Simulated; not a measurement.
# MgS: a line through a two-coordinate scan, part 2 of 2

Aim: follow the energy of MgS (F-43m, No. 216; 4 atoms in the cell) along one coordinate, equal normal strain along x, y and z, with the other held at amplitude of mode 12 (337 cm⁻¹) = −0.034 Å.

DFT PBEsol, scalar-relativistic, plane waves, PAW. The steps go on from the part before.

## (7) Point (−0.034 Å, 0.00 %)

The input, input.yaml:

```yaml
crystal:
  lattice:
    - [0.0, -2.8258952279, -2.8258952279]
    - [-2.8258952279, 0.0, -2.8258952279]
    - [2.8258952279, 2.8258952279, -5.6517904558]
  atoms:
    - { symbol: Mg, position: [0.0017363556, 0.0017363556, -0.0052098293] }
    - { symbol: Mg, position: [0.4982636444, 0.4982636444, 0.5052098293] }
    - { symbol: S, position: [0.3757842905, 0.3757842905, 0.8726477249] }
    - { symbol: S, position: [0.8742157095, 0.8742157095, 0.3773522751] }
basis:
  ecutwfc: 520.0
kpoints:
  mp_grid: { grid: [9, 9, 8] }
hamiltonian:
  xc: pbesol
scf:
  occupations: { method: gaussian, width: 0.05 }
output:
  forces: true
  stress: true
  eigenvalues: true
```

Run with:

```bash
dft run input.yaml --threads 1 --pin off --max-ram 2048MiB --backend cpu --events-out ev --progress --plain --runs-dir out
```

Output (excerpt; [...] marks lines left out):

```text
Warning: the atoms were moved onto the symmetric positions of the space group found under crystal.symmetry.tolerance 1.0e-5 (fractional; no operation is sought that the atoms, as they stand in a round, miss by more than twice it, and no atom is moved by as much as it), and the run uses [...]
Warning: crystal.symmetry: narrowed to the stabiliser of the k-point mesh — unitary ops 6 → 2; excluded 4 operations that carry a point of the 9×9×8 mesh (shift [0, 0, 0]) off the mesh (the run samples exactly the mesh kpoints.mp_grid names, as under crystal.symmetry.detect: false, and [...]
Warning: RAYON_NUM_THREADS=1 ignored (pool sized by the plan → 1); use --threads N
[...]
Pseudopotentials: kind: paw
Pseudopotential: Mg, paw, valence charge 10, recommended cutoff 420 eV (normal), Mg.paw
Pseudopotential: S, paw, valence charge 6, recommended cutoff 420 eV (normal), S.paw
Functional definition: PBEsol
[...]
Crystal: 4 atoms, lattice volume = 90.267 Å³
Basis set: ecut = 520 eV, 2437 PW (Γ), exchange–correlation on 60×60×108 points (8 copies of the dense FFT grid, shifted against one another)
Bands: 20, of which v1, the nominal top of the filled ones, is band 16 counted from 1 (15 counted from 0)
Symmetry: 2 space group operations
k-points: 185 of 648 (time reversal used)
[...]
SCF iter   1: F=—  HF=-5599.517554 eV  |F-HF|=—  |Δ(HF+E_count)|=         —  Δρ=3.16e-3  dr2=1.49e-2  ethr=1.77e-3  ⟨swp⟩=6.2  Hψ=18434  notcnv=0
[...]
SCF iter   7: F=-5599.509840 eV  HF=-5599.509840 eV  |F-HF|=2.45e-10  |Δ(HF+E_count)|=   2.45e-8  Δρ=1.95e-6  dr2=3.06e-9  ethr=3.13e-10  ⟨swp⟩=4.6  Hψ=13738  notcnv=0
[...]
SCF converged after 7 iterations
Free energy (F): -5599.509840 eV
[...]
E sigma→0 (E₀):  -5599.509840 eV
Fermi energy:    4.788896 eV
[...]
--- Forces (eV/Å), atoms counted from 1 ---
  atom   1  Mg     0.18490360     0.18490360    -0.18490385
  atom   2  Mg    -0.21616943    -0.21616943     0.21616948
  atom   3  S      0.13539954     0.13539954    -0.13539918
  atom   4  S     -0.10413380    -0.10413380     0.10413379
[...]
--- Stress (GPa, compression-positive) ---
        0.062442       0.053334      -0.053335
        0.053334       0.062442      -0.053335
       -0.053335      -0.053335       0.062440
  P = ⅓ Tr σ = 0.0624 GPa (0.624 kbar)
--- Band table (eV; the first three rows and the last of 185) ---
  k-point 0: bands = ["-70.3740", "-70.1789", "-37.3184", "-37.3175", "-37.3175", "-37.1250", "-37.1227", "-37.1227", "-8.2005", "-7.4507", "-0.0901", "2.7330", "2.7330", "3.1131", "3.1541", "3.1541", "6.4232", "8.1213", "10.6116", "10.6116"]
[...]
```

Run time: 40 s. Hardware: 1 thread of Arm Neoverse V2, shared host; peak memory 0.6 GiB.

That is 15 meV from the zero.

## (8) The run at (−0.034 Å, 1.25 %)

input.yaml, as its differences from that of step 7:

```diff
@@ -2,5 +2,5 @@
   lattice:
-    - [0.0, -2.8258952279, -2.8258952279]
-    - [-2.8258952279, 0.0, -2.8258952279]
-    - [2.8258952279, 2.8258952279, -5.6517904558]
+    - [0.0, -2.8612189182, -2.8612189182]
+    - [-2.8612189182, 0.0, -2.8612189182]
+    - [2.8612189182, 2.8612189182, -5.7224378365]
   atoms:
```

Run with:

```bash
dft run input.yaml --threads 1 --pin off --max-ram 2048MiB --backend cpu --events-out ev --progress --plain --runs-dir out
```

Output (excerpt; [...] marks lines left out):

```text
Warning: the atoms were moved onto the symmetric positions of the space group found under crystal.symmetry.tolerance 1.0e-5 (fractional; no operation is sought that the atoms, as they stand in a round, miss by more than twice it, and no atom is moved by as much as it), and the run uses [...]
Warning: crystal.symmetry: narrowed to the stabiliser of the k-point mesh — unitary ops 6 → 2; excluded 4 operations that carry a point of the 9×9×8 mesh (shift [0, 0, 0]) off the mesh (the run samples exactly the mesh kpoints.mp_grid names, as under crystal.symmetry.detect: false, and [...]
Warning: RAYON_NUM_THREADS=1 ignored (pool sized by the plan → 1); use --threads N
[...]
[... 4 set-up lines as earlier in the session ...]
[...]
Crystal: 4 atoms, lattice volume = 93.694 Å³
Basis set: ecut = 520 eV, 2503 PW (Γ), exchange–correlation on 64×64×108 points (8 copies of the dense FFT grid, shifted against one another)
Bands: 20, of which v1, the nominal top of the filled ones, is band 16 counted from 1 (15 counted from 0)
[... 1 set-up line as earlier in the session ...]
k-points: 185 of 648 (time reversal used)
[...]
SCF iter   1: F=—  HF=-5599.497051 eV  |F-HF|=—  |Δ(HF+E_count)|=         —  Δρ=3.09e-3  dr2=1.54e-2  ethr=1.77e-3  ⟨swp⟩=6.2  Hψ=18448  notcnv=0
[...]
SCF iter   7: F=-5599.489103 eV  HF=-5599.489103 eV  |F-HF|=1.31e-9  |Δ(HF+E_count)|=   6.01e-8  Δρ=1.91e-6  dr2=3.60e-9  ethr=3.13e-10  ⟨swp⟩=5.0  Hψ=15235  notcnv=0
[...]
SCF converged after 7 iterations
Free energy (F): -5599.489103 eV
[...]
E sigma→0 (E₀):  -5599.489103 eV
Fermi energy:    4.396607 eV
[...]
--- Forces (eV/Å), atoms counted from 1 ---
  atom   1  Mg     0.16907115     0.16907115    -0.16907096
  atom   2  Mg    -0.19792024    -0.19792024     0.19792031
  atom   3  S      0.11843067     0.11843067    -0.11843101
  atom   4  S     -0.08958168    -0.08958168     0.08958159
[...]
--- Stress (GPa, compression-positive) ---
       -1.937504       0.048017      -0.048014
        0.048017      -1.937504      -0.048014
       -0.048014      -0.048014      -1.937504
  P = ⅓ Tr σ = -1.9375 GPa (-19.375 kbar)
--- Band table (eV; the first three rows and the last of 185) ---
  k-point 0: bands = ["-70.7939", "-70.5968", "-37.7376", "-37.7363", "-37.7363", "-37.5412", "-37.5398", "-37.5398", "-8.3848", "-7.6877", "-0.2689", "2.4394", "2.4394", "2.8091", "2.8509", "2.8509", "5.9417", "7.6867", "10.2537", "10.2537"]
[...]
```

Wall time 33 s (1 thread of Arm Neoverse V2, shared host); peak memory 0.61 GiB.

Energy on the map's scale: 36 meV.

## (9) The run at (−0.034 Å, 2.50 %)

input.yaml, as its differences from that of step 8:

```diff
@@ -2,5 +2,5 @@
   lattice:
-    - [0.0, -2.8612189182, -2.8612189182]
-    - [-2.8612189182, 0.0, -2.8612189182]
-    - [2.8612189182, 2.8612189182, -5.7224378365]
+    - [0.0, -2.8965426086, -2.8965426086]
+    - [-2.8965426086, 0.0, -2.8965426086]
+    - [2.8965426086, 2.8965426086, -5.7930852172]
   atoms:
```

Run with:

```bash
dft run input.yaml --threads 1 --pin off --max-ram 2048MiB --backend cpu --events-out ev --progress --plain --runs-dir out
```

Output (excerpt; [...] marks lines left out):

```text
Warning: the atoms were moved onto the symmetric positions of the space group found under crystal.symmetry.tolerance 1.0e-5 (fractional; no operation is sought that the atoms, as they stand in a round, miss by more than twice it, and no atom is moved by as much as it), and the run uses [...]
Warning: crystal.symmetry: narrowed to the stabiliser of the k-point mesh — unitary ops 6 → 2; excluded 4 operations that carry a point of the 9×9×8 mesh (shift [0, 0, 0]) off the mesh (the run samples exactly the mesh kpoints.mp_grid names, as under crystal.symmetry.detect: false, and [...]
Warning: RAYON_NUM_THREADS=1 ignored (pool sized by the plan → 1); use --threads N
[...]
[... 4 set-up lines as earlier in the session ...]
[...]
Crystal: 4 atoms, lattice volume = 97.207 Å³
Basis set: ecut = 520 eV, 2671 PW (Γ), exchange–correlation on 64×64×108 points (8 copies of the dense FFT grid, shifted against one another)
Bands: 20, of which v1, the nominal top of the filled ones, is band 16 counted from 1 (15 counted from 0)
[... 1 set-up line as earlier in the session ...]
k-points: 185 of 648 (time reversal used)
[...]
SCF iter   1: F=—  HF=-5599.435518 eV  |F-HF|=—  |Δ(HF+E_count)|=         —  Δρ=3.05e-3  dr2=1.62e-2  ethr=1.77e-3  ⟨swp⟩=6.2  Hψ=18420  notcnv=0
[...]
SCF iter   6: F=-5599.427496 eV  HF=-5599.427496 eV  |F-HF|=8.53e-8  |Δ(HF+E_count)|=   8.55e-8  Δρ=6.88e-6  dr2=7.25e-8  ethr=3.13e-10  ⟨swp⟩=3.5  Hψ=17913  notcnv=0
[...]
SCF converged after 6 iterations
Free energy (F): -5599.427496 eV
[...]
E sigma→0 (E₀):  -5599.427496 eV
Fermi energy:    4.024166 eV
[...]
--- Forces (eV/Å), atoms counted from 1 ---
  atom   1  Mg     0.15446991     0.15446991    -0.15446800
  atom   2  Mg    -0.18107296    -0.18107296     0.18107399
  atom   3  S      0.10295937     0.10295937    -0.10296109
  atom   4  S     -0.07635697    -0.07635697     0.07635615
[...]
--- Stress (GPa, compression-positive) ---
       -3.626857       0.043206      -0.043200
        0.043206      -3.626857      -0.043200
       -0.043200      -0.043200      -3.626858
  P = ⅓ Tr σ = -3.6269 GPa (-36.269 kbar)
--- Band table (eV; the first three rows and the last of 185) ---
  k-point 0: bands = ["-71.2004", "-71.0015", "-38.1434", "-38.1418", "-38.1418", "-37.9444", "-37.9438", "-37.9438", "-8.5615", "-7.9128", "-0.4381", "2.1614", "2.1614", "2.5212", "2.5637", "2.5637", "5.4840", "7.2690", "9.9087", "9.9087"]
[...]
```

Wall time 32 s (1 thread of Arm Neoverse V2, shared host); peak memory 0.62 GiB.

Energy on the map's scale: 97 meV.

## (10) Results

What follows sums up all 2 parts.

| equal normal strain along x, y and z (%) | step | energy (meV) | slope (meV per %) | pressure (GPa) | band gap on the k-mesh (eV) | largest force on an atom (eV/Å) |
| --- | --- | --- | --- | --- | --- | --- |
| −2.50 | 3 | 117 | −83 | 5.2 | 3.65 | 0.446 |
| −1.25 | 5 | 40 | −40 | 2.4 | 3.46 | 0.409 |
| 0.00 | 7 | 15 | −1 | 0.1 | 3.27 | 0.374 |
| 1.25 | 8 | 36 | 34 | −1.9 | 3.09 | 0.343 |
| 2.50 | 9 | 97 | 64 | −3.6 | 2.92 | 0.314 |

Energies count from the relaxed high-symmetry cell. Slopes come from the forces (and the stress, where the cell changes), not from differences of energies.

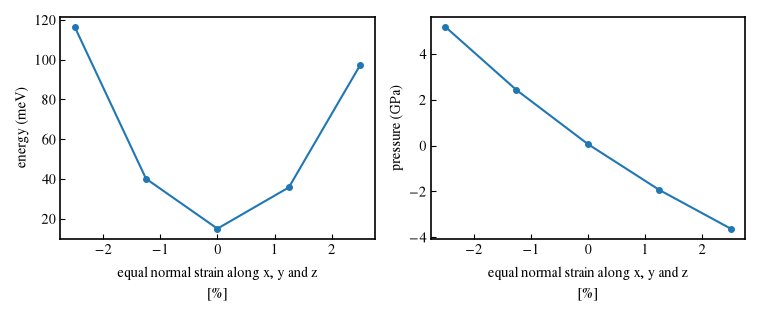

Energy and pressure along the line.

```tsv
run	outcome
step 4, run with lower_state_search light, mixing.algorithm anderson, mixing.beta 0.1, mixing.ndim 4 (against step 3)	0.0 meV/atom
step 6, run with ecutwfc 400 eV, dispersion d3bjatm, preconditioner resta (against step 5)	-232.0 meV/atom; the pressure goes from 2.4 to 0.8 GPa
```

What this shows: Along the line the energy is lowest at 0.00 %, 15 meV from the zero. A fit to energies and slopes at the lowest point and its two neighbours puts the minimum at 0.038 %, with a curvature of about 29 meV per %². The highest point computed, at −2.50 %, lies 102 meV above the lowest. This is one cut through a surface in two coordinates; the map's lowest point lies off it. A rigid map gives upper bounds: relaxing the other coordinates can only lower a point.

The gaps are Kohn-Sham values of a semilocal functional, not quasiparticle or optical gaps. Such gaps usually fall short of the measured ones.
